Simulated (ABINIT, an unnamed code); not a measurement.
# Converging GW for HgO (P3_221) in ABINIT

Aim: raise bands and screening cutoff together for HgO (P3_221) and follow gap and time.

Main program and level: ABINIT 10.8.3; PBEsol and many-body steps on it, plane waves.

**1. Starting point**

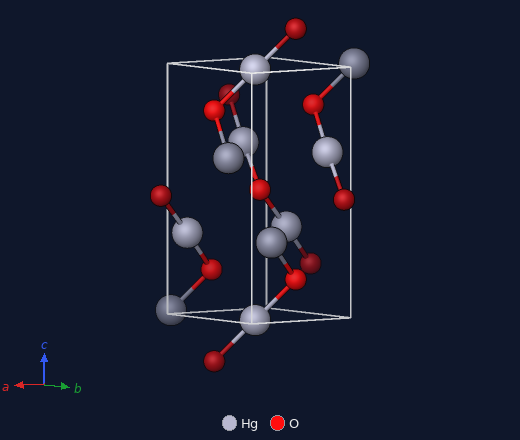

Start, viewed from a free direction; mercury light grey, oxygen red. Some periodic images of atoms are drawn too.

The cell and positions are those that the Materials Project relaxed with its own functionals (PBE, PBE+U or r2SCAN), kept fixed. Spin-orbit coupling is left out unless a step names it.

**2. Empty states on the mesh, 3×3×2 mesh, 398 bands**

This step: ABINIT 10.8.3; DFT, PBEsol, plane waves, norm-conserving pseudopotentials.

The sums over transitions need many empty states on a uniform mesh; this step solves for them.

run.abi reads:

```
acell 3*1.0 Angstrom
rprim 
  3.747305833896 0.000000000026 0.000000000000
  -1.873652916970 3.245262047891 0.000000000000
  0.000000000000 0.000000000000 8.899035000000
ntypat 2
znucl 80 8
natom 6
typat 1 1 1 2 2 2
xred 
  0.765327000000 0.765327000000 -0.000000000000
  0.234673000000 0.000000000000 0.666666666667
  0.000000000000 0.234673000000 0.333333333333
  0.444925000000 0.444925000000 0.500000000000
  0.555075000000 0.000000000000 0.166666666667
  0.000000000000 0.555075000000 0.833333333333
pp_dirpath "pseudos"
pseudos "Hg.upf, O.upf"
ecut 36
ngkpt 3 3 2
nshiftk 1
shiftk 0 0 0
kptopt 1
chksymbreak 0
iscf -2
irdden 1
istwfk *1
nband 398
nbdbuf 36
tolwfr 1e-09
nstep 60
prtvol 0
indata_prefix "in"
outdata_prefix "out"
tmpdata_prefix "tmp"
```

The run is started by

```bash
OMP_NUM_THREADS=1 mpirun -n 6 abinit run.abi > log
```

Numbers of over 12 decimals in the logs are rounded to 6 here.

The log of the run:

```text
.Version 10.8.3 of ABINIT. v10.8.2 released Aug 2026.

 Symmetries : space group P3_2 2 1 (#154); Bravais hP (primitive hexag.)
[... echo of the input left out ...]
== DATASET  1 ==================================================================
-   mpi_nproc: 6, omp_nthreads: 1 (-1 if OMP is not activated)

--- !DatasetInfo
iteration_state: {dtset: 1, }
dimensions: {natom: 6, nkpt: 6, mband: 398, nsppol: 1, nspinor: 1, nspden: 1, mpw: 7581, }
cutoff_energies: {ecut:  36.0, pawecutdg:  -1.0, }
[...]
4.42570    4.43723    4.44461    4.44461    4.45514    4.45514    4.48572    4.48576
   4.48722    4.48832    4.51289    4.51317    4.52581    4.52885    4.52983    4.53283
   4.53801    4.53851    4.56760    4.57571    4.58204    4.58852
 prteigrs : prtvol=0 or 1, do not print more k-points.

== END DATASET(S) ==============================================================
================================================================================

 -outvars: echo values of variables after computation  --------
            nband         398
             nkpt           6
          spgroup         154
 [... the other variables as echoed above ...]

 Calculation completed.
```

Elapsed: 5.4 min, on 6 MPI ranks of AMD EPYC 7R43, shared host; peak memory 0.83 GiB; 32 min of CPU time.

Numbers from this step:

* gap: 1.315 eV
* k of the valence top: 0, 0, 0.5
* k of the conduction bottom: 0, 0, 0
* least direct gap: 1.321 eV
* k points computed: 6
* lowest point of the top converged band, above the valence top: 112.1841 eV

On this mesh the gap is 1.315 eV.

The density comes from a self-consistent run that is not shown.

**3. Screening, 3×3×2 mesh, 79 bands, screening to 76.2 eV**

The RPA dielectric matrix is built and inverted for each q.

This step: RPA screening on PBEsol, plane waves, norm-conserving pseudopotentials.

Edit run.abi of step 2 so:

```diff
@@ -24,10 +24,11 @@
 chksymbreak 0
-iscf -2
-irdden 1
 istwfk *1
-nband 398
-nbdbuf 36
-tolwfr 1e-09
-nstep 60
-prtvol 0
+occopt 1
+irdwfk 1
+optdriver 3
+nband 79
+ecuteps 2.8
+inclvkb 2
+awtr 1
+symchi 1
 indata_prefix "in"
```

The run is started by

```bash
OMP_NUM_THREADS=1 mpirun -n 8 abinit run.abi > log
```

The log of the run:

```text
.Version 10.8.3 of ABINIT. v10.8.2 released Aug 2026.

 Symmetries : space group P3_2 2 1 (#154); Bravais hP (primitive hexag.)
[... echo of the input left out ...]
== DATASET  1 ==================================================================
-   mpi_nproc: 8, omp_nthreads: 1 (-1 if OMP is not activated)

--- !DatasetInfo
iteration_state: {dtset: 1, }
dimensions: {natom: 6, nkpt: 6, mband: 79, nsppol: 1, nspinor: 1, nspden: 1, mpw: 7581, }
cutoff_energies: {ecut:  36.0, pawecutdg:  -1.0, }
electrons: {nelect:   7.80000000E+01, charge:   0.00000000E+00, occopt:   1.00000000E+00, tsmear:   1.00000000E-02, }

 SCREENING: Calculation of the susceptibility and dielectric matrices

 Based on a program developped by R.W. Godby, V. Olevano, G. Onida, and L. Reining.
 Incorporated in ABINIT by V. Olevano, G.-M. Rignanese, and M. Torrent.
.Using double precision arithmetic ; gwpc =  8

[... cell and pseudopotentials left out ...]
--------------------------------------------------------------------------------

 ==== K-mesh for the wavefunctions ====
 Number of points in the irreducible wedge :     6
[... list of points left out ...]
 Together with  6 symmetry operations and time-reversal symmetry
 yields    18 points in the full Brillouin Zone.

 ==== Q-mesh for the screening function ====
 Number of points in the irreducible wedge :     6
[... list of points left out ...]
 Together with  6 symmetry operations and time-reversal symmetry
 yields    18 points in the full Brillouin Zone.

 setmesh: FFT mesh size selected  =    24x   24x   60
          total number of points  =        34560

 vcoul_init : cutoff-mode = AUXILIARY_FUNCTION
 q-points for optical limit:   1
     1)      0.000010    0.000020    0.000030

- screening: taking advantage of time-reversal symmetry
- Maximum band index for partially occupied states nbvw = 39
- Remaining bands to be divided among processors   nbcw = 40
- Number of bands treated by each node ~5

 Number of electrons calculated from density =   78.0000; Expected =   78.0000
 average of density, n =  0.106804
 r_s =    1.3075
 omega_plasma =   31.5245 [eV]

 calculating chi0 at frequencies [eV] :
  1    0.000000E+00    0.000000E+00
  2    0.000000E+00    3.152453E+01

--------------------------------------------------------------------------------
  q-point number  1        q = ( 0.000000, 0.000000, 0.000000) [r.l.u.]
--------------------------------------------------------------------------------
[... chi0 elements left out ...]
 For q-point:  0.000010 0.000020 0.000030
  dielectric constant =   5.2248
  dielectric constant without local fields =   6.0966

  Average fulfillment of the sum rule on Im[epsilon] for q-point    1 :     32.12  [%]
[... wings left out ...]
  q-point number  2        q = ( 0.333333, 0.000000, 0.000000) [r.l.u.]
--------------------------------------------------------------------------------
[... chi0 elements left out ...]
  Average fulfillment of the sum rule on Im[epsilon] for q-point    2 :     32.27  [%]

 [... 4 further q-points ...]
```

It took 25 s on 8 MPI ranks; peak memory 2.4 GiB; 3.3 min of CPU time.

Numbers from this step:

| Quantity | Value |
| --- | --- |
| ε∞ with local fields, on this mesh, along the program's q direction | 5.225 |
| the same without local fields | 6.097 |
| plasma frequency | 31.52 eV |
| plane waves in the screening matrix | 175 |

Local fields lower ε∞ by 14 %. On a Γ-centred mesh this coarse the value itself is usually too large, while a short band sum pulls it down.

**4. 79 bands, 76.2 eV**

The self-energy is evaluated for the states that the input lists, and the levels follow from it, in one-shot runs by the linearised quasiparticle equation.

This step: G0W0 on PBEsol, plane waves, norm-conserving pseudopotentials.

Edit run.abi of step 3 so:

```diff
@@ -27,8 +27,17 @@
 irdwfk 1
-optdriver 3
+optdriver 4
 nband 79
+gwcalctyp 0
+ecutsigx 36
+symsigma 1
+nkptgw 2
+kptgw 
+  0.0000000000 0.0000000000 0.5000000000
+  0.0000000000 0.0000000000 0.0000000000
+bdgw 
+  38 41
+  38 42
 ecuteps 2.8
-inclvkb 2
-awtr 1
-symchi 1
+irdscr 1
+ppmodel 1
 indata_prefix "in"
```

The log of the run:

```text
.Version 10.8.3 of ABINIT. v10.8.2 released Aug 2026.

 Symmetries : space group P3_2 2 1 (#154); Bravais hP (primitive hexag.)
[... echo of the input left out ...]
== DATASET  1 ==================================================================
-   mpi_nproc: 8, omp_nthreads: 1 (-1 if OMP is not activated)

--- !DatasetInfo
iteration_state: {dtset: 1, }
dimensions: {natom: 6, nkpt: 6, mband: 79, nsppol: 1, nspinor: 1, nspden: 1, mpw: 7581, }
cutoff_energies: {ecut:  36.0, pawecutdg:  -1.0, }
electrons: {nelect:   7.80000000E+01, charge:   0.00000000E+00, occopt:   1.00000000E+00, tsmear:   1.00000000E-02, }

 SIGMA: Calculation of the GW corrections

 Based on a program developped by R.W. Godby, V. Olevano, G. Onida, and L. Reining.
 Incorporated in ABINIT by V. Olevano, G.-M. Rignanese, and M. Torrent.
.Using double precision arithmetic ; gwpc =  8

[... cell and pseudopotentials left out ...]
--------------------------------------------------------------------------------

 ==== K-mesh for the wavefunctions ====
 Number of points in the irreducible wedge :     6
[... list of points left out ...]
 Together with  6 symmetry operations and time-reversal symmetry
 yields    18 points in the full Brillouin Zone.

 ==== Q-mesh for screening function ====
 Number of points in the irreducible wedge :     6
[... list of points left out ...]
 Together with  6 symmetry operations and time-reversal symmetry
 yields    18 points in the full Brillouin Zone.

 vcoul_init : cutoff-mode = AUXILIARY_FUNCTION
 q-points for optical limit:   1
     1)      0.000010    0.000020    0.000030
 setmesh: FFT mesh size selected  =    36x   36x   96
          total number of points  =       124416

 Number of electrons calculated from density =   78.0000; Expected =   78.0000
 average of density, n =  0.106804
 r_s =    1.3075
 omega_plasma =   31.5245 [eV]

 === KS Band Gaps ===
  >>>> For spin  1
   Minimum direct gap =   1.3208 [eV], located at k-point      :   0.0000  0.0000  0.0000
   Fundamental gap    =   1.3155 [eV], Top of valence bands at :   0.0000  0.0000  0.5000
                                       Bottom of conduction at :   0.0000  0.0000  0.0000
 SIGMA fundamental parameters:
 PLASMON POLE MODEL  1
 number of plane-waves for SigmaX                 7581
 number of plane-waves for SigmaC and W            175
 number of plane-waves for wavefunctions          7581
 number of bands                                    79
 number of independent spin polarizations            1
 number of spinorial components                      1
 number of k-points in IBZ                           6
 number of q-points in IBZ                           6
 number of symmetry operations                       6
 number of k-points in BZ                           18
 number of q-points in BZ                           18
 number of frequencies for dSigma/dE                 9
 frequency step for dSigma/dE [eV]                0.25
 number of omega for Sigma on real axis              0
 max omega for Sigma on real axis  [eV]           0.00
 zcut for avoiding poles [eV]                     0.10

 EPSILON^-1 parameters (SCR file):
 dimension of the eps^-1 matrix on file            175
 dimension of the eps^-1 matrix used               175
 number of plane-waves for wavefunctions          7581
 number of bands                                    79
 number of q-points in IBZ                           6
 number of frequencies                               2
 number of real frequencies                          1
 number of imag frequencies                          1

 matrix elements of self-energy operator (all in [eV])

 Perturbative Calculation

--- !SelfEnergy_ee
iteration_state: {dtset: 1, }
kpoint     : [   0.000,    0.000,    0.500, ]
spin       : 1
KS_gap     :    1.973
QP_gap     :    3.167
Delta_QP_KS:    1.194
data: !SigmaeeData |
     Band     E0 <VxcDFT>   SigX SigC(E0)      Z dSigC/dE  Sig(E)    E-E0       E
       38   4.492 -20.062 -24.867   5.248   0.759  -0.318 -19.726   0.336   4.828
       39   4.492 -20.062 -24.867   5.248   0.759  -0.318 -19.726   0.336   4.828
       40   6.464 -19.221 -16.081  -1.224   0.799  -0.252 -17.691   1.530   7.995
       41   6.464 -19.221 -16.081  -1.224   0.799  -0.252 -17.691   1.530   7.995

--- !SelfEnergy_ee
iteration_state: {dtset: 1, }
kpoint     : [   0.000,    0.000,    0.000, ]
spin       : 1
KS_gap     :    1.321
QP_gap     :    2.391
Delta_QP_KS:    1.070
data: !SigmaeeData |
     Band     E0 <VxcDFT>   SigX SigC(E0)      Z dSigC/dE  Sig(E)    E-E0       E
       38   4.486 -20.395 -25.203   5.275   0.758  -0.319 -20.041   0.354   4.840
       39   4.486 -20.395 -25.203   5.275   0.758  -0.319 -20.041   0.354   4.840
       40   5.807 -20.268 -18.069  -0.405   0.793  -0.261 -18.844   1.423   7.231
       41   7.910 -16.671 -12.563  -2.191   0.807  -0.240 -15.125   1.546   9.456
       42   7.910 -16.671 -12.563  -2.191   0.807  -0.240 -15.125   1.546   9.456

== END DATASET(S) ==============================================================
================================================================================

 -outvars: echo values of variables after computation  --------
           etotal      0.0000000000E+00
            nband          79
             nkpt           6
          spgroup         154
 [... the other variables as echoed above ...]

 Calculation completed.
```

It took 6.2 s on 8 MPI ranks; peak memory 1.3 GiB; 47 s of CPU time.

This step gave:

| Property | Result |
| --- | --- |
| G0W0 gap on the points computed | 2.391 eV |
| starting gap on the mesh | 1.315 eV |
| k of the valence top | 0, 0, 0 |
| k of the conduction bottom | 0, 0, 0 |
| Z at the valence top | 0.758 |
| Z at the conduction bottom | 0.793 |
| least direct G0W0 gap on the computed points | 2.391 eV |

The gap on the mesh goes from 1.32 eV to 2.39 eV, a correction of +1.08 eV.

**5. Screening, 3×3×2 mesh, 170 bands, screening to 141.5 eV**

This step: RPA screening on PBEsol, plane waves, norm-conserving pseudopotentials.

Edit run.abi of step 4 so:

```diff
@@ -27,17 +27,8 @@
 irdwfk 1
-optdriver 4
-nband 79
-gwcalctyp 0
-ecutsigx 36
-symsigma 1
-nkptgw 2
-kptgw 
-  0.0000000000 0.0000000000 0.5000000000
-  0.0000000000 0.0000000000 0.0000000000
-bdgw 
-  38 41
-  38 42
-ecuteps 2.8
-irdscr 1
-ppmodel 1
+optdriver 3
+nband 170
+ecuteps 5.2
+inclvkb 2
+awtr 1
+symchi 1
 indata_prefix "in"
```

The log of the run:

```text
.Version 10.8.3 of ABINIT. v10.8.2 released Aug 2026.

 Symmetries : space group P3_2 2 1 (#154); Bravais hP (primitive hexag.)
[... echo of the input left out ...]
== DATASET  1 ==================================================================
-   mpi_nproc: 8, omp_nthreads: 1 (-1 if OMP is not activated)

--- !DatasetInfo
iteration_state: {dtset: 1, }
dimensions: {natom: 6, nkpt: 6, mband: 170, nsppol: 1, nspinor: 1, nspden: 1, mpw: 7581, }
cutoff_energies: {ecut:  36.0, pawecutdg:  -1.0, }
electrons: {nelect:   7.80000000E+01, charge:   0.00000000E+00, occopt:   1.00000000E+00, tsmear:   1.00000000E-02, }

 SCREENING: Calculation of the susceptibility and dielectric matrices

 Based on a program developped by R.W. Godby, V. Olevano, G. Onida, and L. Reining.
 Incorporated in ABINIT by V. Olevano, G.-M. Rignanese, and M. Torrent.
.Using double precision arithmetic ; gwpc =  8

[... cell and pseudopotentials left out ...]
--------------------------------------------------------------------------------

 ==== K-mesh for the wavefunctions ====
 Number of points in the irreducible wedge :     6
[... list of points left out ...]
 Together with  6 symmetry operations and time-reversal symmetry
 yields    18 points in the full Brillouin Zone.

 ==== Q-mesh for the screening function ====
 Number of points in the irreducible wedge :     6
[... list of points left out ...]
 Together with  6 symmetry operations and time-reversal symmetry
 yields    18 points in the full Brillouin Zone.

 setmesh: FFT mesh size selected  =    25x   25x   72
          total number of points  =        45000

 vcoul_init : cutoff-mode = AUXILIARY_FUNCTION
 q-points for optical limit:   1
     1)      0.000010    0.000020    0.000030

- screening: taking advantage of time-reversal symmetry
- Maximum band index for partially occupied states nbvw = 39
- Remaining bands to be divided among processors   nbcw = 131
- Number of bands treated by each node ~16

 Number of electrons calculated from density =   78.0000; Expected =   78.0000
 average of density, n =  0.106804
 r_s =    1.3075
 omega_plasma =   31.5245 [eV]

 calculating chi0 at frequencies [eV] :
  1    0.000000E+00    0.000000E+00
  2    0.000000E+00    3.152453E+01

--------------------------------------------------------------------------------
  q-point number  1        q = ( 0.000000, 0.000000, 0.000000) [r.l.u.]
--------------------------------------------------------------------------------
[... chi0 elements left out ...]
 For q-point:  0.000010 0.000020 0.000030
  dielectric constant =   5.2130
  dielectric constant without local fields =   6.2951

  Average fulfillment of the sum rule on Im[epsilon] for q-point    1 :     65.98  [%]
[... wings left out ...]
  q-point number  2        q = ( 0.333333, 0.000000, 0.000000) [r.l.u.]
--------------------------------------------------------------------------------
[... chi0 elements left out ...]
  Average fulfillment of the sum rule on Im[epsilon] for q-point    2 :     67.03  [%]

 [... 4 further q-points ...]
```

Elapsed: 85 s, on 8 MPI ranks; peak memory 3.1 GiB; 11 min of CPU time.

This step gave:

```yaml
eps_infinity_with_local_fields_on_this_mesh_along_the_program_s_q_direction: 5.213
the_same_without_local_fields: 6.295
plasma_frequency: 31.52 eV
plane_waves_in_the_screening_matrix: 425
```

(Part 1 of 2 ends here.)

[Paths, hosts, dates, memory and timing lines, banners, echoed tables and standing remarks are left out of the program output.]

[Logs are printed without paths, hosts, clocks, repeated set-up lines and the standing remarks that a program may print on its own settings, such as how far it seeks lower states.]

[Runs of the session that timed out or met a known fault of the program may be left out.]

[Hosts, paths, dates, database ids (printed as entryN), source tags and the programs' standing remarks are cut or masked in the printed files.]

[G0W0 gaps are taken among the corrected bands and points alone; a level outside them can change the order at an edge.]

[Where the unnamed code stands beside ABINIT at settings called matched, ABINIT's density can come from a denser mesh and the files from another edition; pairs whose starting gaps differed by over 0.03 eV were left out, so agreement reads better than it is.]
